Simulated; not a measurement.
## NaF: single-point calculation

System: NaF (2 atoms in the cell).
Method: DFT, PBE, plane waves, PAW, no spin polarisation.

The structure derives from an entry of the Crystallography Open Database. Figures and captions count atoms from 1; the log counts them from 0 in places.

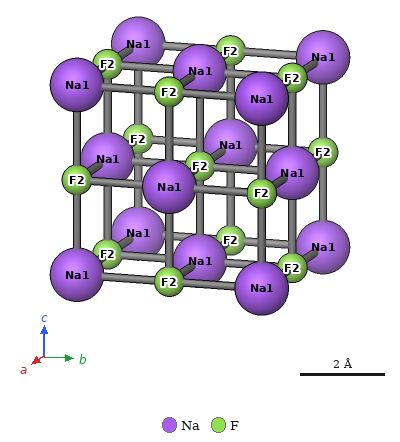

Figure 1. The structure as given in the input (ball-and-stick view of the cell 4 times as large as that of the calculation, set on its symmetry axes, seen slightly off an axis; atoms are numbered from 1 in the order of the input). An atom can appear more than once, as a periodic image. Near neighbours in the periodic cell (some may lie outside the picture): Na has 6 F at 2.32 Å; F has 6 Na at 2.32 Å.

### Input file
```yaml
crystal:
  lattice:
    - [0.0, 2.3233012604, 2.3233012604]
    - [2.3233012604, 0.0, 2.3233012604]
    - [2.3233012604, 2.3233012604, 0.0]
  atoms:
    - { symbol: Na, position: [0.0, 0.0, 0.0] }
    - { symbol: F, position: [0.5, 0.5, 0.5] }
basis:
  ecutwfc: 420
  ecutrho_ratio: 4
kpoints:
  mp_grid: { grid: [12, 12, 12] }
hamiltonian:
  xc: pbe
scf:
  occupations: { method: gaussian, width: 0.05 }
output:
  forces: true
  stress: true
accuracy: low
```

Launched with:
```bash
dft run input.yaml --threads 4 --pin off --max-ram 9216MiB --backend cpu --events-out ev --progress --plain --runs-dir out
```

### The program's output
```
Engine: dft, aarch64-unknown-linux-gnu
Pseudopotentials: kind: paw
Pseudopotential: Na, paw, valence charge 9, recommended cutoff 420 eV (normal), Na.paw
Pseudopotential: F, paw, valence charge 7, recommended cutoff 420 eV (normal), F.paw
Functional definition: PBE
  parameter kappa = 0.804
  parameter beta = 0.06672455060314922
  exchange = pbe_x(kappa = kappa, mu = beta*pi^2/3)
  correlation = pbe_c(beta = beta)
Crystal: 2 atoms, lattice volume = 25.081 Å³
Basis set: ecut = 420 eV, 531 PW (Γ), exchange–correlation on 48×48×48 points (8 copies of the dense FFT grid, shifted against one another)
Bands: 12, of which v1, the nominal top of the filled ones, is band 8 counted from 1 (7 counted from 0)
Symmetry: 48 space group operations
Space group: Fm-3m (ITA 225), of the structure as read, at distance tolerance 2.9e-5 Å
k-points: 72 of 1728
Non-local potential: Na, projectors of the file, l = 0: 3, l = 1: 2, l = 2: 1
Non-local potential: F, projectors of the file, l = 0: 2, l = 1: 2, l = 2: 1
PAW form: soft (Blöchl's): semilocal exchange-correlation on the pseudo side does not see the compensation charge
PAW one-centre angular grid: Na, 110 points (default); XC on 64 Gauss nodes
PAW one-centre angular grid: F, 110 points (default); XC on 64 Gauss nodes
Initial density: superposition of atomic densities (neutral atoms: chi_scale 0, normalization atom), corrected by the library's trained network
Initial wavefunctions: pseudopotential atomic-orbital guess
Functional: x = pbe(κ = 0.804, μ = 0.2195149727645171), c = pbe(β = 0.06672455060314922)
SCF iter   1: F=—  HF=-2297.426985 eV  |F-HF|=—  |Δ(HF+E_count)|=         —  Δρ=7.50e-4  dr2=9.18e-5  ethr=1.77e-3  ⟨swp⟩=5.2  Hψ=4824  notcnv=0
preconditioner: auto → none  [insulator: Δε(μ)=6.267 eV  Ē_g=26.339 eV  σ=0.050 eV  W_gap=1.00  n_scr=8 (ndim 8)  ℏωp=27.7 eV  f_vac=0.108  D(μ)=0.00/eV (n_scr^D=0)  ε∞_Penn≈2.1]
SCF iter   2: F=—  HF=-2297.426603 eV  |F-HF|=—  |Δ(HF+E_count)|=   3.82e-4  Δρ=1.00e-3  dr2=1.41e-4  ethr=5.74e-7  ⟨swp⟩=2.3  Hψ=2078  notcnv=0
SCF iter   3: F=—  HF=-2297.426577 eV  |F-HF|=—  |Δ(HF+E_count)|=   2.57e-5  Δρ=3.27e-4  dr2=1.23e-5  ethr=5.74e-7  ⟨swp⟩=2.0  Hψ=1057  notcnv=0
SCF iter   4: F=—  HF=-2297.426592 eV  |F-HF|=—  |Δ(HF+E_count)|=   1.50e-5  Δρ=4.30e-5  dr2=1.52e-7  ethr=7.66e-8  ⟨swp⟩=2.6  Hψ=1295  notcnv=0
SCF iter   5: F=—  HF=-2297.426594 eV  |F-HF|=—  |Δ(HF+E_count)|=   1.44e-6  Δρ=4.15e-5  dr2=2.91e-7  ethr=9.53e-10  ⟨swp⟩=2.0  Hψ=1383  notcnv=0
SCF iter   6: F=-2297.426593 eV  HF=-2297.426593 eV  |F-HF|=3.05e-8  |Δ(HF+E_count)|=   7.91e-8  Δρ=1.39e-5  dr2=3.35e-8  ethr=6.25e-10  ⟨swp⟩=2.1  Hψ=2798  notcnv=0
SCF 1 converged in 6 iterations: F = -2297.426593 eV  dr2 = 3.35e-8
  greatest PAW one-centre occupation: 0.999 electrons in one spin orbital (limit 2), on the Na atom at site 0 (counted from 0), in its partial waves of l = 0
```

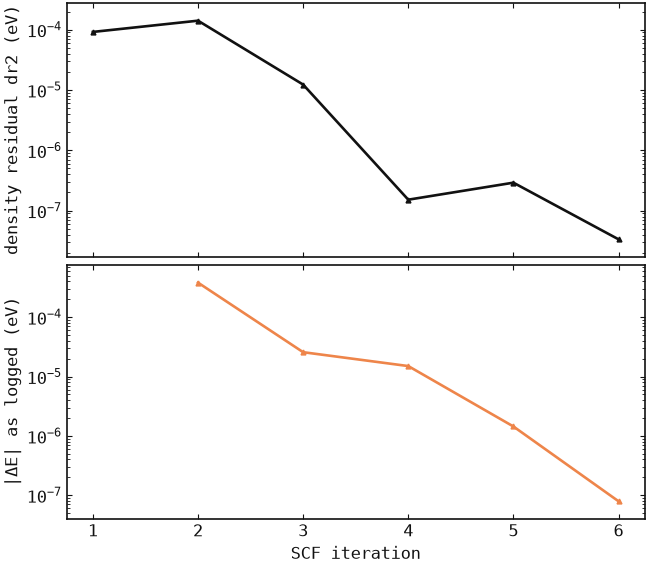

Figure 2. Convergence of the self-consistent field: density residual dr2 and size of the energy change against the SCF iteration. The residual falls almost steadily, with no more than small rises.

```
SCF converged after 6 iterations
Free energy (F): -2297.426593 eV
Harris-Foulkes:  -2297.426593 eV  (|F-HF|=3.05e-8)
Internal energy: -2297.426593 eV  (E = F + TS)
E sigma→0 (E₀):  -2297.426593 eV
Fermi energy:    4.095469 eV
--- Per-component energies (eV) ---
  E_band       = -234.558845
  E_kinetic    = 329.175141
  E_local      = -1697.787803  (includes V_loc(G=0)·N_el)
  E_nonlocal   = 188.687316
  E_hartree    = 602.609284
  E_xc         = -120.185386
  E_vxc        = -154.163361  (∫ρ·V_xc dr)
  E_paw        = -463.633157  (= ΣΔE_a)
  E_vpaw       = -105.684799  (= ΣTr[D̂ρ^β])
  E_aug_tail   = 0.002015  (compensation charges beyond the density's cutoff)
  E_ewald      = -1136.294004
  E_smearing   = -0.000000  (= −TS)
  E_closure    = -0.000000  (closes the sum)
  Σ components = -2297.426593   (vs F -2297.426593, Δ=0.00e0)
--- Forces (eV/Å), atoms counted from 1 ---
  atom   1  Na    -0.00000000     0.00000000     0.00000000
  atom   2  F      0.00000000    -0.00000000     0.00000000
  max |Σ_I F_I| component: 3.74e-29 eV/Å
--- Stress (GPa, compression-positive) ---
        1.698234       0.000000      -0.000000
        0.000000       1.698234       0.000000
        0.000000       0.000000       1.698234
  P = ⅓ Tr σ = 1.6982 GPa (16.982 kbar)
```

### Summary

- outcome: converged
- space group (tolerance 0.01 Å): Fm-3m (225)
- electrons treated: 16
- free energy: −2297.4266 eV
- Fermi energy: 4.095 eV
- pressure: 1.70 GPa
- largest force (length of the vector): under 0.001 eV/Å
- hardware: 4 threads of Arm Neoverse V2, 24 GiB of memory available, shared host
- peak memory: 0.27 GiB

Settings chosen away from the usual ones: accuracy = "low". These settings are looser than, or depart from, a standard set-up, so the numbers are not reference values for this system. The input asks for low accuracy.

Time and hardware: the run behind this (2 atoms in its input) needed 0.37 s (wall time) on 4 threads of Arm Neoverse V2. The machine was shared with other jobs. The program was a development build.
